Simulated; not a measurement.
# Te_S (+1) in a 56-atom cell of SrAl2S4 (Cccm)

One charge state (+1) of a substitutional impurity in SrAl2S4 (Cccm), run in a cell of 56 host atoms with 1 S taken out and 1 Te put in.

Program: an electronic-structure code. Level of theory: plane-wave PAW DFT, PBEsol; relaxation and single points of a defect supercell at fixed charge in a uniform background. Results are calculated unless marked as measured.

**1. The starting structure**

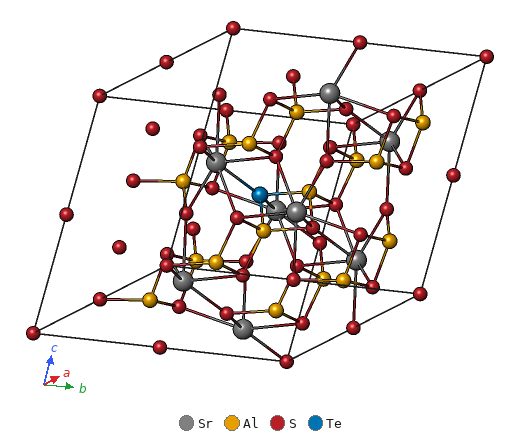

The cell as given, from a free direction (strontium grey, aluminium orange, sulfur red, tellurium blue). Bonds to atoms that aren't drawn are left out. Some periodic images of atoms are drawn too.

The cell holds 56 atoms: 8 Sr, 16 Al, 31 S and 1 Te. Cell: a = 14.695 Å, b = 11.978 Å, c = 11.937 Å, α = 75.8°, β = 52.2°, γ = 52.0°. It derives from SrAl2S4 (space group Cccm). Nearest the centre at fractional (0.417, 0.417, 0.833): Te54 at 0.00 Å, Al12 at 2.27 Å, Al14 at 2.27 Å, Sr6 at 3.11 Å, Sr8 at 3.11 Å, S48 at 3.44 Å, S49 at 3.45 Å, S52 at 3.45 Å. The cell carries charge +1.

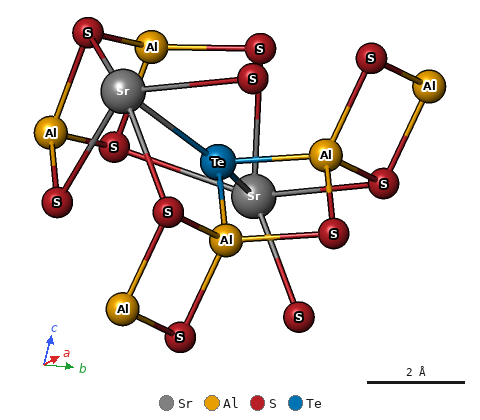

The atoms within 5 Å of the centre.

Screening for the image-charge correction: ε∞ = (5.15, 4.65, 4.64), ε0 = (9.32, 8.46, 7.92), from a response run on this crystal (DFPT, PBEsol) at that run's own cell.

The cell's shortest repeat is 11.8 Å.

The run is spin-polarised, with the moment locked to 1 μB.

**2. Relaxing the atoms, PBEsol**

Random displacements of about 0.05 Å break the site symmetry at the start, so that the relaxation can reach a distorted minimum if there is one. Forces are taken at one point at (¼, ¼, ¼). The cell holds 1 electron fewer than the neutral one, with a uniform background that keeps it neutral on the whole. The electron count is odd, so at least one spin is unpaired; this run locks the moment at 1 μB.

qp1_M1.relax/input.yaml reads:

```yaml
crystal:
  lattice:
    - [0.0, 10.36681709, 10.41477452]
    - [5.91708563, 0.0, 10.41477452]
    - [5.91708563, 10.36681709, 0.0]
  atoms:
    - { symbol: Sr, position: [0.375, 0.875, 0.125] }
    - { symbol: Sr, position: [0.375, 0.875, 0.625] }
    - { symbol: Sr, position: [0.875, 0.375, 0.125] }
    - { symbol: Sr, position: [0.875, 0.375, 0.625] }
    - { symbol: Sr, position: [0.125, 0.625, 0.375] }
    - { symbol: Sr, position: [0.125, 0.625, 0.875] }
    - { symbol: Sr, position: [0.625, 0.125, 0.375] }
    - { symbol: Sr, position: [0.625, 0.125, 0.875] }
    - { symbol: Al, position: [0.11860939, 0.88139061, 0.11981368] }
    - { symbol: Al, position: [0.11860939, 0.88139061, 0.61981368] }
    - { symbol: Al, position: [0.61860939, 0.38139061, 0.11981368] }
    - { symbol: Al, position: [0.61860939, 0.38139061, 0.61981368] }
    - { symbol: Al, position: [0.38139061, 0.61860939, 0.38018632] }
    - { symbol: Al, position: [0.38139061, 0.61860939, 0.88018632] }
    - { symbol: Al, position: [0.88139061, 0.11860939, 0.38018632] }
    - { symbol: Al, position: [0.88139061, 0.11860939, 0.88018632] }
    - { symbol: Al, position: [0.36981368, 0.13018632, 0.36860939] }
    - { symbol: Al, position: [0.36981368, 0.13018632, 0.86860939] }
    - { symbol: Al, position: [0.86981368, 0.63018632, 0.36860939] }
    - { symbol: Al, position: [0.86981368, 0.63018632, 0.86860939] }
    - { symbol: Al, position: [0.13018632, 0.36981368, 0.13139061] }
    - { symbol: Al, position: [0.13018632, 0.36981368, 0.63139061] }
    - { symbol: Al, position: [0.63018632, 0.86981368, 0.13139061] }
    - { symbol: Al, position: [0.63018632, 0.86981368, 0.63139061] }
    - { symbol: S, position: [0.32363615, 0.67636385, 0.09106717] }
    - { symbol: S, position: [0.32363615, 0.67636385, 0.59106717] }
    - { symbol: S, position: [0.82363615, 0.17636385, 0.09106717] }
    - { symbol: S, position: [0.82363615, 0.17636385, 0.59106717] }
    - { symbol: S, position: [0.17636385, 0.82363615, 0.40893283] }
    - { symbol: S, position: [0.17636385, 0.82363615, 0.90893283] }
    - { symbol: S, position: [0.67636385, 0.32363615, 0.40893283] }
    - { symbol: S, position: [0.67636385, 0.32363615, 0.90893283] }
    - { symbol: S, position: [0.34106717, 0.15893283, 0.07363615] }
    - { symbol: S, position: [0.34106717, 0.15893283, 0.57363615] }
    - { symbol: S, position: [0.84106717, 0.65893283, 0.07363615] }
    - { symbol: S, position: [0.84106717, 0.65893283, 0.57363615] }
    - { symbol: S, position: [0.15893283, 0.34106717, 0.42636385] }
    - { symbol: S, position: [0.15893283, 0.34106717, 0.92636385] }
    - { symbol: S, position: [0.65893283, 0.84106717, 0.42636385] }
    - { symbol: S, position: [0.65893283, 0.84106717, 0.92636385] }
    - { symbol: S, position: [0.41743096, 0.91743096, 0.33256904] }
    - { symbol: S, position: [0.41743096, 0.91743096, 0.83256904] }
    - { symbol: S, position: [0.91743096, 0.41743096, 0.33256904] }
    - { symbol: S, position: [0.91743096, 0.41743096, 0.83256904] }
    - { symbol: S, position: [0.08256904, 0.08256904, 0.16743096] }
    - { symbol: S, position: [0.08256904, 0.08256904, 0.66743096] }
    - { symbol: S, position: [0.58256904, 0.58256904, 0.16743096] }
    - { symbol: S, position: [0.58256904, 0.58256904, 0.66743096] }
    - { symbol: S, position: [0.08256904, 0.58256904, 0.16743096] }
    - { symbol: S, position: [0.08256904, 0.58256904, 0.66743096] }
    - { symbol: S, position: [0.58256904, 0.08256904, 0.16743096] }
    - { symbol: S, position: [0.58256904, 0.08256904, 0.66743096] }
    - { symbol: S, position: [0.41743096, 0.41743096, 0.33256904] }
    - { symbol: Te, position: [0.41743096, 0.41743096, 0.83256904] }
    - { symbol: S, position: [0.91743096, 0.91743096, 0.33256904] }
    - { symbol: S, position: [0.91743096, 0.91743096, 0.83256904] }
  host:
    repeats: [1, 1, 1]
    atoms:
      - { symbol: Sr, position: [0.375, 0.875, 0.125] }
      - { symbol: Sr, position: [0.375, 0.875, 0.625] }
      # ... 54 more atoms of the perfect host
total_charge: 1
basis:
  ecutwfc: 420
  xc_grid: 2
hamiltonian:
  xc: pbesol
kpoints:
  mp_grid: { grid: [1, 1, 1], shift: [0.25, 0.25, 0.25] }
magnetization:
  spin_polarized: true
  initial_magnetization: 1
  spin_locking: { lock_magnetization: hard }
scf:
  occupations: { method: fixed }
  max_iter: 60
output:
  forces: true
  charged_corrections:
    epsilon: [5.15, 4.65, 4.64]
    static_epsilon: [9.32, 8.46, 7.92]
    defect_position: [0.417431, 0.417431, 0.832569]
relax:
  f_tol: 0.02
  max_steps: 80
  random_displacement: { amplitude: 0.05, seed: 7836 }
checkpoint:
  write: "../qp1_M1.relax.run"
  compress: false
  write_wavefunctions: true
  write_every: 100000
```

Command:

```bash
$ dft run input.yaml --threads 4 --pin off --max-ram 7536MiB --backend cpu --events-out ev --progress --plain --runs-dir out
```

Numbers of over 12 decimals in the logs are rounded to 6 here.

The log of the run:

```text
[... repeated set-up lines and file paths are left out, and long positions are rounded to six places ...]
Engine: dft, aarch64-unknown-linux-gnu
Pseudopotentials: kind: paw
Pseudopotential: Sr, paw, valence charge 10, recommended cutoff 420 eV (normal), Sr.paw
Pseudopotential: Al, paw, valence charge 3, recommended cutoff 420 eV (normal), Al.paw
Pseudopotential: S, paw, valence charge 6, recommended cutoff 420 eV (normal), S.paw
Pseudopotential: Te, paw, valence charge 16, recommended cutoff 420 eV (normal), Te.paw
Functional definition: PBEsol
  exchange = pbesol_x
  correlation = pbesol_c
Crystal: 56 atoms, lattice volume = 1277.713 Å³
Basis set: ecut = 420 eV, 24919 PW (Γ), exchange–correlation on 200×162×160 points (8 copies of the dense FFT grid, shifted against one another)
Bands: 221, of which v1, the nominal top of the filled ones, is band 165 counted from 1 (164 counted from 0)
Symmetry: 1 space group operations
k-points: 1
Non-local potential: Sr, projectors of the file, l = 0: 3, l = 1: 2, l = 2: 2
Non-local potential: Al, projectors of the file, l = 0: 2, l = 1: 2, l = 2: 1
Non-local potential: S, projectors of the file, l = 0: 2, l = 1: 2, l = 2: 2
Non-local potential: Te, projectors of the file, l = 0: 2, l = 1: 2, l = 2: 2, l = 3: 2
PAW form: soft (Blöchl's): semilocal exchange-correlation on the pseudo side does not see the compensation charge
PAW frozen core: Sr, regenerated for the run's functional, and the local potential with it (the file was generated under x = pbe(κ = 0.804, μ = 0.219515), c = pbe(β = 0.066725))
PAW frozen core: Al, regenerated for the run's functional, and the local potential with it (the file was generated under x = pbe(κ = 0.804, μ = 0.219515), c = pbe(β = 0.066725))
PAW frozen core: S, regenerated for the run's functional, and the local potential with it (the file was generated under x = pbe(κ = 0.804, μ = 0.219515), c = pbe(β = 0.066725))
PAW frozen core: Te, regenerated for the run's functional, and the local potential with it (the file was generated under x = pbe(κ = 0.804, μ = 0.219515), c = pbe(β = 0.066725))
PAW one-centre angular grid: Sr, 110 points (default); XC on 64 Gauss nodes
PAW one-centre angular grid: Al, 110 points (default); XC on 64 Gauss nodes
PAW one-centre angular grid: S, 110 points (default); XC on 64 Gauss nodes
PAW one-centre angular grid: Te, 590 points (default); XC on 64 Gauss nodes
Initial density: superposition of atomic densities (chi_scale 0.1, normalization cell, long waves kept (reshape's long-wave potential 0.11 eV rms))
Starting moments: Σ|m| = 1 μB on 56 of 56 sites
Initial wavefunctions: pseudopotential atomic-orbital guess
Functional: x = pbesol(κ = 0.804, μ = 0.123457), c = pbesol(β = 0.046)
SCF iter   1: F=—  HF=-70760.273372 eV  |F-HF|=—  |Δ(HF+E_count)|=         —  Δρ=1.91e-2 (↑1.89e-2 ↓1.91e-2)  dr2=3.35e1  dr2_m=2.25e-2  M=1.000 μB ∫|m|=1.013 μB  β_m=0.30  ethr=3.10e-3  ⟨swp⟩=8.0  Hψ=1528  notcnv=0  defer=106
preconditioner: auto → Resta (q_TF=auto, 2.176 Å⁻¹)  ε∞=4.0  [insulator: Δε(μ)=0.053 eV  Ē_g=9.612 eV  n_scr=192 (ndim 8)  ℏωp=16.6 eV  f_vac=0.000  ε∞_Penn≈4.0]
spin=Collinear: Resta preconditioning applied to the charge; magnetization (m = ρ↑ − ρ↓) channel mixes plain (no charge-response kernel on spin).
SCF iter   2: F=—  HF=-70753.934758 eV  |F-HF|=—  |Δ(HF+E_count)|=    6.34e0  Δρ=1.35e-2 (↑1.35e-2 ↓1.35e-2)  dr2=1.70e1  dr2_m=7.44e-3  M=1.000 μB ∫|m|=1.016 μB  β_m=0.65  ethr=3.10e-3  ⟨swp⟩=4.5  Hψ=801  notcnv=0  defer=107
SCF iter   3: F=—  HF=-70747.785563 eV  |F-HF|=—  |Δ(HF+E_count)|=    6.15e0  Δρ=4.71e-3 (↑2.58e-3 ↓4.71e-3)  dr2=1.24e0  dr2_m=4.06e-2  M=1.000 μB ∫|m|=1.163 μB  β_m=0.68  ethr=3.10e-3  ⟨swp⟩=4.5  Hψ=1175  notcnv=0  defer=108
SCF iter   4: F=—  HF=-70747.631006 eV  |F-HF|=—  |Δ(HF+E_count)|=   1.55e-1  Δρ=2.44e-3 (↑1.37e-3 ↓2.44e-3)  dr2=2.63e-1  dr2_m=1.06e-2  M=1.000 μB ∫|m|=1.081 μB  β_m=0.73  ethr=3.77e-4  ⟨swp⟩=4.0  Hψ=513  notcnv=0  defer=109
SCF iter   5: F=—  HF=-70747.660907 eV  |F-HF|=—  |Δ(HF+E_count)|=   2.99e-2  Δρ=2.17e-3 (↑6.32e-4 ↓2.17e-3)  dr2=2.64e-1  dr2_m=1.15e-2  M=1.000 μB ∫|m|=1.090 μB  β_m=0.67  ethr=7.99e-5  ⟨swp⟩=4.0  Hψ=672  notcnv=0  defer=109
SCF iter   6: F=—  HF=-70747.651402 eV  |F-HF|=—  |Δ(HF+E_count)|=   9.50e-3  Δρ=1.91e-3 (↑2.59e-4 ↓1.91e-3)  dr2=1.70e-1  dr2_m=1.06e-2  M=1.000 μB ∫|m|=1.085 μB  β_m=0.83  ethr=7.99e-5  ⟨swp⟩=4.5  Hψ=452  notcnv=0  defer=109
SCF iter   7: F=—  HF=-70747.659847 eV  |F-HF|=—  |Δ(HF+E_count)|=   8.45e-3  Δρ=1.22e-3 (↑2.56e-4 ↓1.22e-3)  dr2=7.22e-2  dr2_m=3.65e-3  M=1.000 μB ∫|m|=1.078 μB  β_m=0.67  ethr=5.18e-5  ⟨swp⟩=4.0  Hψ=354  notcnv=0  defer=109
SCF iter   8: F=—  HF=-70747.656442 eV  |F-HF|=—  |Δ(HF+E_count)|=   3.41e-3  Δρ=7.10e-4 (↑1.17e-4 ↓7.10e-4)  dr2=2.06e-2  dr2_m=1.35e-3  M=1.000 μB ∫|m|=1.077 μB  β_m=0.84  ethr=2.19e-5  ⟨swp⟩=3.0  Hψ=350  notcnv=0  defer=109
SCF iter   9: F=—  HF=-70747.657470 eV  |F-HF|=—  |Δ(HF+E_count)|=   1.03e-3  Δρ=4.77e-4 (↑8.46e-5 ↓4.77e-4)  dr2=1.18e-2  dr2_m=6.17e-4  M=1.000 μB ∫|m|=1.079 μB  β_m=0.79  ethr=6.25e-6  ⟨swp⟩=3.5  Hψ=512  notcnv=0  defer=109
[...]
relax step   3: F+E_penalty+E_count = -70749.49622128 eV  Δ(F+E_penalty+E_count) = -2.460e-1 eV  max|allowed force component| = 2.027e-1 eV/Å  Δτ_max = 0.1256 Å  (6 SCF iters, dr2 threshold 4.90e-5 eV, accepted)
relax step   4: F+E_penalty+E_count = -70749.51383693 eV  Δ(F+E_penalty+E_count) = -1.762e-2 eV  max|allowed force component| = 4.023e-1 eV/Å  Δτ_max = 0.2000 Å  (7 SCF iters, dr2 threshold 2.57e-6 eV, accepted)
relax step   5: F+E_penalty+E_count = -70749.54610714 eV  Δ(F+E_penalty+E_count) = -3.227e-2 eV  max|allowed force component| = 4.526e-2 eV/Å  Δτ_max = 0.1097 Å  (7 SCF iters, dr2 threshold 1.01e-5 eV, accepted)
relax step   6: F+E_penalty+E_count = -70749.54817515 eV  Δ(F+E_penalty+E_count) = -2.068e-3 eV  max|allowed force component| = 2.109e-2 eV/Å  Δτ_max = 0.0164 Å  (7 SCF iters, accepted)
relax step   7: F+E_penalty+E_count = -70749.54702167 eV  Δ(F+E_penalty+E_count) = +1.153e-3 eV  max|allowed force component| = 5.285e-2 eV/Å  Δτ_max = 0.0267 Å  (7 SCF iters, rejected (line search))
[...]
relax step   8: F+E_penalty+E_count = -70749.54915729 eV  Δ(F+E_penalty+E_count) = -9.821e-4 eV  max|allowed force component| = 4.725e-3 eV/Å  Δτ_max = 0.0102 Å  (6 SCF iters, accepted)
NSCF: frozen V_eff on 1 k-points
the band table was solved once a step of the walk had ended and its energy, with any forces and stress, was formed, with the checks that follow a solve (2409 applications of the Hamiltonian). They found nothing against the state; [...]
SCF converged after 6 iterations
Stability checked in part: among states of this total moment the steps that led to this state did not find it unstable. No probe was made; neither looks for a lower state of another moment (fixed_total_moment; see scf.lower_state_search)
Magnetization: 1.0000 μB (165.0000 up, 164.0000 down)
Absolute magnetization: 1.0841 μB (∫|ρ↑−ρ↓|, with the PAW one-centre terms)
Spin contamination: 0.0012 ħ² per cell (⟨S²⟩ above its minimum at these occupations)
Per-site moments (μB) at R_I (Å): [(0.00248486, 1.249388), (0.000180705, 1.255036), (0.00193986, 1.252610), [... 53 left out ...]
Free energy (F): -70749.549157 eV
Harris-Foulkes:  -70749.549157 eV  (|F-HF|=2.99e-8)
Internal energy: -70749.549157 eV  (E = F + TS)
E sigma→0 (E₀):  -70749.549157 eV
Fermi energy:    4.597180 (↑ 4.574325, ↓ 4.597180) eV
--- Per-component energies (eV) ---
  E_band       = -1234.159278
  E_kinetic    = 5849.098292
  E_local      = -11853.061015  (includes V_loc(G=0)·N_el)
  E_nonlocal   = 2365.668656
  E_hartree    = 3960.763278
  E_xc         = -5120.865490
  E_vxc        = -4589.673975  (∫ρ·V_xc dr)
  E_paw        = -51127.913233  (= ΣΔE_a)
  E_vpaw       = -927.720481  (= ΣTr[D̂ρ^β])
  E_aug_tail   = -0.000193  (compensation charges beyond the density's cutoff)
  E_ewald      = -14826.915699
  E_core_change = 3.676247  (= ΣΔE_core)
  E_smearing   = -0.000000  (= −TS)
  E_closure    = -0.000000  (closes the sum)
  E_deformation_potential = 12.464990  (in the stress; not in F)
  Σ components = -70749.549157   (vs F -70749.549157, Δ=0.00e0)
--- Forces (eV/Å), atoms counted from 1 ---
  atom   1  Sr     0.00015754    -0.00123618    -0.00082997
  atom   2  Sr     0.00055027     0.00117382    -0.00116979
  [... 3 atoms left out ...]
  atom   6  Sr    -0.00089992    -0.00162937    -0.00402954
  [... 1 atom left out ...]
  atom   8  Sr    -0.00104839    -0.00080569     0.00035593
  [... 3 atoms left out ...]
  atom  12  Al    -0.00109827    -0.00036078     0.00286812
  [... 1 atom left out ...]
  atom  14  Al    -0.00105045    -0.00349384     0.00297389
  [... 13 atoms left out ...]
  atom  28  S     -0.00098149     0.00316546     0.00009874
  [... 1 atom left out ...]
  atom  30  S      0.00126883    -0.00190944     0.00089268
  [... 17 atoms left out ...]
  atom  48  S      0.00086515     0.00091407    -0.00352377
  atom  49  S      0.00226366    -0.00251571     0.00059031
  [... 2 atoms left out ...]
  atom  52  S      0.00074117    -0.00051467    -0.00034783
  [... 1 atom left out ...]
  atom  54  Te    -0.00179121     0.00170873    -0.00301457
  [... 2 atoms left out ...]
  max |Σ_I F_I| component: 2.61e-5 eV/Å
--- Charged-cell corrections in eV (Makov–Payne, q = +1.000 e, ε = [9.320, 8.460, 7.920]) ---
  F (periodic)     = -70749.549157  (uncorrected; the corrections below are reported, never added to it)
  E_corr1          = +0.223219  (monopole, q²α_M/2ε̄L, of the cell on which ε is isotropic)
  F Makov-Payne    = -70749.325938  (F + E_corr1; no measured alignment; for a localised charge, not one spread in a band: unchecked)
  no potential alignment in this run, which stands beside a crystal: run the host's input off dft write-host-input, and read the two finished runs by dft place-levels (neither reads a slab, a wire or a sheet, whose cell leaves a vacuum)
--- Band table (eV) ---
  k-point 0 ↑: bands = ["-30.8050", "-30.7693", "-30.7654", "-30.6453", [... 213 left out ...] "10.8091", "10.8692", "10.9358", "10.9771"]
  k-point 0 ↓: bands = ["-30.7270", "-30.7067", "-30.6986", "-30.6264", [... 213 left out ...] "10.8216", "10.8833", "10.9485", "10.9916"]
--- Relaxed structure (8 steps of the walk, 7 accepted, 0 SCFs on fresh bases) ---
  F+E_penalty+E_count = -70749.54915729 eV   max|allowed force component| = 4.725e-3 eV/Å
  atoms:
    - { symbol: Sr, position: [0.374560, 0.875380, 0.127449] }
    - { symbol: Sr, position: [0.374520, 0.878125, 0.623006] }
    [... 3 atoms left out ...]
    - { symbol: Sr, position: [0.096385, 0.645651, 0.891362] }
    [... 1 atom left out ...]
    - { symbol: Sr, position: [0.645912, 0.101410, 0.863789] }
    [... 3 atoms left out ...]
    - { symbol: Al, position: [0.644647, 0.376727, 0.605244] }
    [... 1 atom left out ...]
    - { symbol: Al, position: [0.380632, 0.634519, 0.879733] }
    [... 13 atoms left out ...]
    - { symbol: S, position: [0.838606, 0.169060, 0.585142] }
    [... 1 atom left out ...]
    - { symbol: S, position: [0.173659, 0.831566, 0.910181] }
    [... 17 atoms left out ...]
    - { symbol: S, position: [0.587684, 0.585465, 0.665913] }
    - { symbol: S, position: [0.079896, 0.582338, 0.169074] }
    [... 2 atoms left out ...]
    - { symbol: S, position: [0.586122, 0.076247, 0.665341] }
    [... 1 atom left out ...]
    - { symbol: Te, position: [0.405447, 0.412681, 0.833023] }
    [... 2 atoms left out ...]
```

The job ended after 3.6 min (4 threads of Arm Neoverse V1, shared host; peak memory 3.2 GiB).

Relaxation path:

```csv
step,energy less that of the first step (eV),largest force component (eV/Å)
1,0.0000,6.3803
2,-1.5915,0.8858
3,-1.8375,0.2027
4,-1.8551,0.4023
5,-1.8874,0.0453
6,-1.8894,0.0211
7,-1.8883,0.0529
8,-1.8904,0.0047
```

Relaxation step 7 was tried and not accepted.

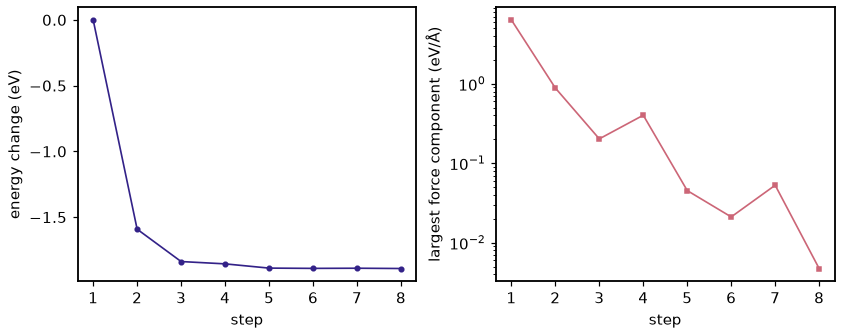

Energy and largest force along the relaxation.

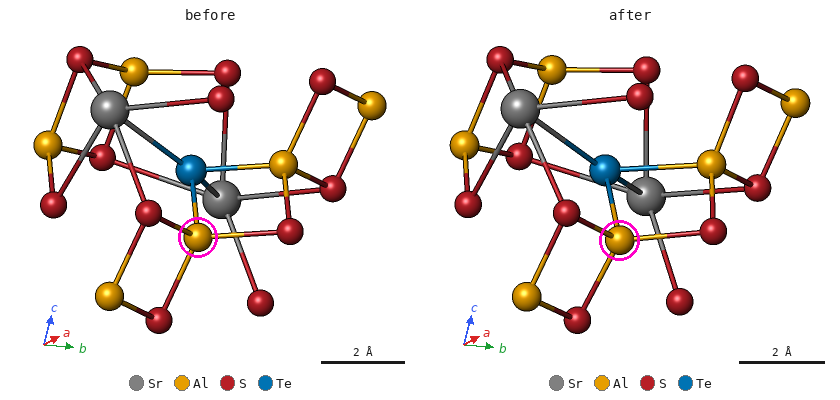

Before and after: the atoms that start within 5 Å of the centre. Al12, which moves most, is ringed if it is among them.

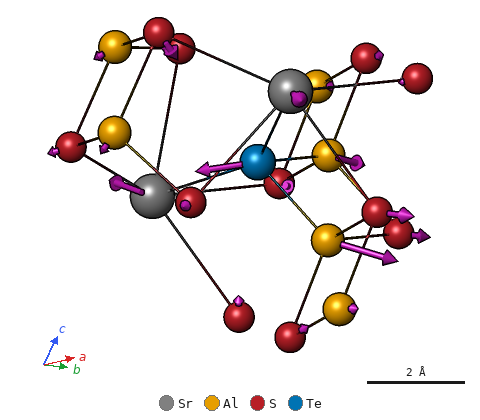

Displacements in the relaxation from the typed sites near the centre, exaggerated, the mean shift taken out; the longest in the cell stands for 0.28 Å.

The atoms that moved most (Å, from the sites as typed, ahead of the random displacement, the mean shift of all atoms taken out):

```csv
atom,dx,dy,dz,length
Al12,-0.112,0.111,0.226,0.275
Sr6,0.220,-0.135,-0.080,0.270
Sr8,-0.205,0.093,-0.025,0.226
Te54,-0.024,-0.127,-0.171,0.215
Al14,0.093,-0.020,0.161,0.187
S28,-0.077,0.086,0.083,0.142
S33,-0.005,-0.051,0.099,0.111
S48,0.009,0.029,0.086,0.092
```

The largest force component ends at 0.0047 eV/Å, within the tolerance of 0.02 eV/Å. The energy fell by 1.89 eV, counted from the randomly displaced start.

Neighbours of Te54 at the end:

```csv
atom,distance (Å)
Al14,2.605
Al12,2.632
Sr6,3.218
Sr8,3.347
S52,3.398
S49,3.406
Al18,3.632
Al21,3.670
S33,3.680
S48,3.701
S38,3.725
```

(Continued in part 2 of 2.)

[Logs are printed without paths, hosts, clocks, repeated set-up lines and the standing remarks that a program may print on its own settings, such as how far it seeks lower states.]

[Hosts, paths, dates, database ids (printed as entryN), source tags and the programs' standing remarks are cut or masked in the printed files.]

[A defect's name tells the site on which it was built; relaxed atoms can leave that site.]

[For some hosts the program warned that the k-mesh of the response run may be too coarse for force constants and the static dielectric constant; such warnings are not shown here.]
